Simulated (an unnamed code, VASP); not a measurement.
## Cross-check of CrBr2 between VASP and the unnamed code

Aim: how closely do two programs agree when they are given the same cell, functional and k mesh?

Main program and level: unnamed code; plane waves, with VASP 6.6.1 beside it; single point at PBE, DFT+U.

### 1. Starting point

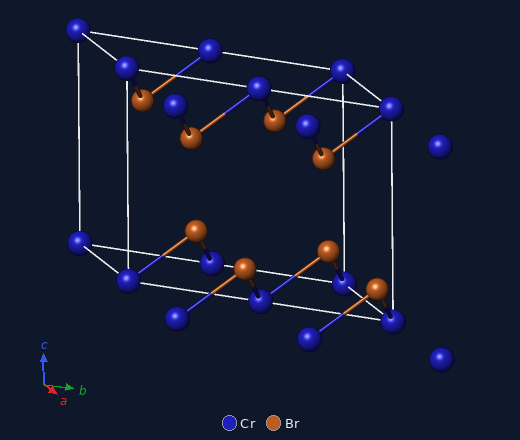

Start, viewed slightly off an axis; chromium blue, bromine orange. 2×1×1 cells are drawn. Bonds to atoms that aren't drawn are left out. Some periodic images of atoms are drawn too.

Structure file:

```xyz
6
Lattice="3.7447 -1.8311 0.0000 7.4893 3.6621 0.0000 -0.7268 0.0000 6.4659" Properties=species:S:1:pos:R:3 pbc="T T T"
Cr    0.0000    0.0000    0.0000
Cr    3.7447    1.8311    0.0000
Br    4.6669    0.0000    1.5080
Br    8.4116    1.8311    1.5080
Br    2.0956    0.0000    4.9579
Br    5.8403    1.8311    4.9579
```

### 2. VASP: single point, PBE, DFT+U

With cell and atoms fixed, the geometry can't cause a difference; cores, projectors, grids and the points listed under the comparison can.

Lines of VASP's logs that name or quote its potential files are left out.

Input file INCAR:

```
SYSTEM = CrBr2
PREC = Accurate
ENCUT = 350
EDIFF = 1E-06
NELM = 150
ISMEAR = -1
SIGMA = 0.05
LREAL = .FALSE.
ALGO = Normal
GGA = PE
NBANDS = 35
ISPIN = 2
MAGMOM = 3 -3 0 0 0 0
LDAU = .TRUE.
LDAUTYPE = 2
LDAUL = 2 -1
LDAUU = 3.5 0
LDAUJ = 0 0
LDAUPRINT = 1
LASPH = .TRUE.
LMAXMIX = 4
LORBIT = 11
LWAVE = .FALSE.
LCHARG = .FALSE.
KPAR = 4
AMIX = 0.2
BMIX = 1E-04
AMIX_MAG = 0.8
BMIX_MAG = 1E-04
```

Input file POSCAR:

```
CrBr2
1.0
    3.7446690000     -1.8310550000      0.0000000000
    7.4893380000      3.6621100000      0.0000000000
   -0.7268470000      0.0000000000      6.4659460000
Cr Br
2 4
Direct
    0.0000000000      0.0000000000      0.0000000000
    0.0000000000      0.5000000000      0.0000000000
    0.6457740000      0.3228870000      0.2332280000
    0.6457740000      0.8228870000      0.2332280000
    0.3542260000      0.1771130000      0.7667720000
    0.3542260000      0.6771130000      0.7667720000
```

Input file KPOINTS:

```
Automatic mesh
0
Gamma
10 5 6
0 0 0
```

The projector-augmented-wave data sets are Cr_pv and Br (PBE family, release 64).

Run with:

```bash
$ mpirun -np 4 vasp_std
```

Numbers of over 12 decimals in the logs are rounded to 6 here.

The program printed:

```text
[banner, memory and clock lines left out]
running    4 mpi-ranks, on    1 nodes
 distrk:  each k-point on    1 cores,    4 groups
 distr:  one band on    1 cores,    1 groups

 POSCAR found type information on POSCAR CrBr
 POSCAR found :  2 types and       6 ions
 LDA part: xc-table for (Slater+PW92), standard interpolation
|                                                                             |
|           W    W    AA    RRRRR   N    N  II  N    N   GGGG   !!!           |
|           W    W   A  A   R    R  NN   N  II  NN   N  G    G  !!!           |
|           W    W  A    A  R    R  N N  N  II  N N  N  G       !!!           |
|           W WW W  AAAAAA  RRRRR   N  N N  II  N  N N  G  GGG   !            |
|           WW  WW  A    A  R   R   N   NN  II  N   NN  G    G                |
|           W    W  A    A  R    R  N    N  II  N    N   GGGG   !!!           |
|                                                                             |
|     Your reciprocal lattice and k-lattice belong to different lattice       |
|     classes:                                                                |
|                                                                             |
|        The reciprocal lattice is triclinic,                                 |
|        whereas your k-lattice is base-centered monoclinic.                  |
|                                                                             |
|     Results are often still useful ...                                      |
|                                                                             |

 POSCAR, INCAR and KPOINTS ok, starting setup
 FFT: planning ... GRIDC
 FFT: planning ... GRID_SOFT
 FFT: planning ... GRID
 WAVECAR not read
 entering main loop
       N       E                     dE             d eps       ncg     rms          rms(c)
DAV:   1     0.384808423960E+03    0.38481E+03   -0.21293E+04 25232   0.988E+02
DAV:   2     0.996377081036E+01   -0.37484E+03   -0.36142E+03 25219   0.291E+02
DAV:   3    -0.229476360547E+02   -0.32911E+02   -0.32538E+02 24755   0.871E+01
DAV:   4    -0.236918542354E+02   -0.74422E+00   -0.74215E+00 26391   0.135E+01
DAV:   5    -0.237148790136E+02   -0.23025E-01   -0.23019E-01 32053   0.214E+00    0.134E+01
DAV:   6    -0.263193793016E+02   -0.26045E+01   -0.75900E+00 25418   0.159E+01    0.993E+00
DAV:   7    -0.267824135590E+02   -0.46303E+00   -0.96119E-01 24521   0.523E+00    0.697E+00
DAV:   8    -0.268529796517E+02   -0.70566E-01   -0.19418E-01 26405   0.289E+00    0.422E+00
DAV:   9    -0.269151271790E+02   -0.62148E-01   -0.78202E-02 28806   0.208E+00    0.175E+00
DAV:  10    -0.269352518184E+02   -0.20125E-01   -0.24399E-02 27068   0.106E+00    0.874E-01
DAV:  11    -0.269351760188E+02    0.75800E-04   -0.58878E-03 26687   0.336E-01    0.525E-01
DAV:  12    -0.269355911591E+02   -0.41514E-03   -0.24047E-03 26329   0.249E-01    0.218E-01
DAV:  13    -0.269355136469E+02    0.77512E-04   -0.36264E-04 25582   0.140E-01    0.909E-02
DAV:  14    -0.269355461384E+02   -0.32491E-04   -0.79761E-05 25770   0.567E-02    0.251E-02
DAV:  15    -0.269355442923E+02    0.18461E-05   -0.29951E-05 24689   0.239E-02    0.140E-02
DAV:  16    -0.269355459356E+02   -0.16433E-05   -0.49771E-06 24663   0.149E-02    0.565E-03
DAV:  17    -0.269355462923E+02   -0.35671E-06   -0.49361E-07 13232   0.474E-03
   1 F= -.26935546E+02 E0= -.26935546E+02  d E =-.646353E-10  mag=     0.0000
```

Parts of OUTCAR (step 2):

```text
ion  position               nearest neighbor table
   1  0.000  0.000  0.000-   4 2.55   3 2.55   6 2.55   5 2.55
   2  0.000  0.500  0.000-   3 2.55   4 2.55   5 2.55   6 2.55
   3  0.646  0.323  0.233-   1 2.55   2 2.55
   4  0.646  0.823  0.233-   2 2.55   1 2.55
   5  0.354  0.177  0.767-   1 2.55   2 2.55
   6  0.354  0.677  0.767-   2 2.55   1 2.55

  LATTYP: Found a triclinic cell.
 ALAT       =     6.6481130884
 B/A-ratio  =     2.7822001106
 C/A-ratio  =     1.4736493358
 COS(alpha) =     0.0023190299
 COS(beta)  =     0.5759326718
 COS(gamma) =     0.8054674296

 Subroutine GETGRP returns: Found  2 space group operations
 (whereof  2 operations were pure point group operations)

The static configuration has the point symmetry S_2 .

 Found    152 irreducible k-points:

   k-points           NKPTS =    152   k-points in BZ     NKDIM =    152   number of bands    NBANDS=     35

   dimension x,y,z NGX =    28 NGY =   54 NGZ =   40
   dimension x,y,z NGXF=    56 NGYF=  108 NGZF=   80

   ENCUT  =  350.0 eV  25.72 Ry    5.07 a.u.   6.36 12.72  9.93*2*pi/ulx,y,z

   NELECT =      52.0000    total number of electrons

 k-points in reciprocal lattice and weights: Automatic mesh
   0.00000000  0.00000000  0.00000000       0.003
   0.10000000 -0.00000000  0.00000000       0.007
   0.20000000 -0.00000000  0.00000000       0.007
   0.30000000 -0.00000000  0.00000000       0.007
   0.40000000 -0.00000000  0.00000000       0.007
   0.50000000  0.00000000  0.00000000       0.003
  -0.00000000  0.20000000  0.00000000       0.007
   0.10000000  0.20000000  0.00000000       0.007
   0.20000000  0.20000000  0.00000000       0.007
[...]
o =  0.9201  v =  0.0000  0.0000  0.0000  0.0000  0.0000  0.0318 -0.0183 -0.8567 -0.4291 -0.2838      0.0000  0.0000  0.0000  0.0000  0.0000  0.0000  0.0000  0.0000  0.0000  0.0000
  o =  0.9205  v =  0.0000  0.0000  0.0000  0.0000  0.0000 -0.1691  0.1002  0.0882  0.3972 -0.8921      0.0000  0.0000  0.0000  0.0000  0.0000  0.0000  0.0000  0.0000  0.0000  0.0000

 average (electrostatic) potential at core
       1 -73.8233       2 -73.8233       3 -63.9178       4 -63.9178       5 -63.9178
       6 -63.9178

 E-fermi :   2.0839

 spin component 1
 k-point     1 :       0.0000    0.0000    0.0000
  band No.  band energies     occupation
    ...
     22      -0.2020      1.00000
     23      -0.1979      1.00000
     24      -0.1127      1.00000
     25       0.1616      1.00000
     26       0.8685      1.00000
     27       3.6194      0.00000
     28       4.5504      0.00000
     29       5.2960      0.00000
     30       5.5321      0.00000
     31       5.7777      0.00000
    ...

 k-point     2 :       0.1000   -0.0000    0.0000
  band No.  band energies     occupation
    ...
     22      -0.2579      1.00000
     23      -0.1493      1.00000
     24       0.0423      1.00000
     25       0.1706      1.00000
     26       0.8026      1.00000
     27       3.4847      0.00000
     28       4.9202      0.00000
     29       5.4191      0.00000
     30       5.5231      0.00000
     31       5.6861      0.00000
    ...

 k-point     3 :       0.2000   -0.0000    0.0000
  band No.  band energies     occupation
    ...
     22      -0.3648      1.00000
     23      -0.1471      1.00000
     24       0.1158      1.00000
     25       0.2346      1.00000
     26       0.7097      1.00000
     27       3.3126      0.00000
     28       5.3604      0.00000
     29       5.6160      0.00000
     30       5.6655      0.00000
     31       5.7501      0.00000
    ...

 k-point     4 :       0.3000   -0.0000    0.0000
  band No.  band energies     occupation
    ...
     22      -0.6246      1.00000
     23      -0.1469      1.00000
     24       0.0858      1.00000
     25       0.1612      1.00000
     26       0.7630      1.00000
     27       3.3270      0.00000
     28       5.4516      0.00000
     29       5.5791      0.00000
     30       5.7088      0.00000
     31       5.9463      0.00000
    ...

 k-point     5 :       0.4000   -0.0000    0.0000
  band No.  band energies     occupation
    ...
     22      -0.8118      1.00000
     23      -0.2537      1.00000
     24      -0.0673      1.00000
     25       0.1341      1.00000
     26       0.8283      1.00000
     27       3.5217      0.00000
     28       5.2602      0.00000
     29       5.6011      0.00000
     30       5.6738      0.00000
     31       6.1129      0.00000
    ...

 k-point     6 :       0.5000    0.0000    0.0000
  band No.  band energies     occupation
    ...
     22      -0.6881      1.00000
     23      -0.4225      1.00000
     24      -0.1628      1.00000
     25       0.1311      1.00000
     26       0.8412      1.00000
     27       3.6542      0.00000
     28       5.0666      0.00000
     29       5.5596      0.00000
     30       5.7771      0.00000
     31       6.2485      0.00000
    ...

  Total        0.3857549      1.8449989      1.7543504     -0.0650992     -0.0220933      1.0834511
  in kB        3.4850992     16.6686262     15.8496626     -0.5881383     -0.1996021      9.7884294
  external PRESSURE =      12.0011293 kB  Pullay stress =       0.0000000 kB

  energy-cutoff  :      350.00
  volume of cell :      177.34
      direct lattice vectors                 reciprocal lattice vectors
     3.744669000 -1.831055000  0.000000000     0.133523150 -0.273066620  0.015009544
     7.489338000  3.662110000  0.000000000     0.066761575  0.136533310  0.007504772
    -0.726847000  0.000000000  6.465946000     0.000000000  0.000000000  0.154656411

 POSITION                                       TOTAL-FORCE (eV/Angst)
 -----------------------------------------------------------------------------------
      0.00000      0.00000      0.00000        -0.000000      0.000000      0.000000
      3.74467      1.83106      0.00000        -0.000000      0.000000      0.000000
      4.66690      0.00000      1.50804         0.171472     -0.003401      0.211261
      8.41157      1.83106      1.50804         0.171472     -0.003401      0.211261
      2.09559      0.00000      4.95791        -0.171472      0.003401     -0.211261
      5.84026      1.83106      4.95791        -0.171472      0.003401     -0.211261
 -----------------------------------------------------------------------------------
    total drift:                                0.000000      0.000000     -0.000000

  FREE ENERGIE OF THE ION-ELECTRON SYSTEM (eV)
  ---------------------------------------------------
  free  energy   TOTEN  =       -26.9355462923 eV

  energy  without entropy=      -26.9355462922  energy(sigma->0) =      -26.93554629

 total charge
# of ion       s       p       d       tot
------------------------------------------
    1        0.217   6.152   4.094  10.463
    2        0.217   6.152   4.094  10.463
    3        1.610   3.268   0.018   4.896
    4        1.610   3.268   0.018   4.896
    5        1.610   3.268   0.018   4.896
    6        1.610   3.268   0.018   4.896
--------------------------------------------------
tot          6.873  25.377   8.258  40.509

 magnetization (x)
# of ion       s       p       d       tot
------------------------------------------
    1        0.056   0.024   3.706   3.786
    2       -0.056  -0.024  -3.706  -3.786
    3       -0.002  -0.009  -0.001  -0.011
    4        0.002   0.009   0.001   0.011
    5        0.002   0.009   0.001   0.011
    6       -0.002  -0.009  -0.001  -0.011
--------------------------------------------------
tot          0.000   0.000   0.000   0.000

[... 1 further part left out ...]
```

The run ends at a pressure of 1.20 GPa, with forces up to 0.27 eV/Å.

(Part 1 of 2 ends here.)

[Lines on the potential files, build, host, timing and source positions are cut from VASP's logs without a mark.]

[Logs are printed without paths, hosts, clocks, repeated set-up lines and the standing remarks that a program may print on its own settings, such as how far it seeks lower states.]

[Hosts, paths, dates, database ids (printed as entryN), source tags and the programs' standing remarks are cut or masked in the printed files.]
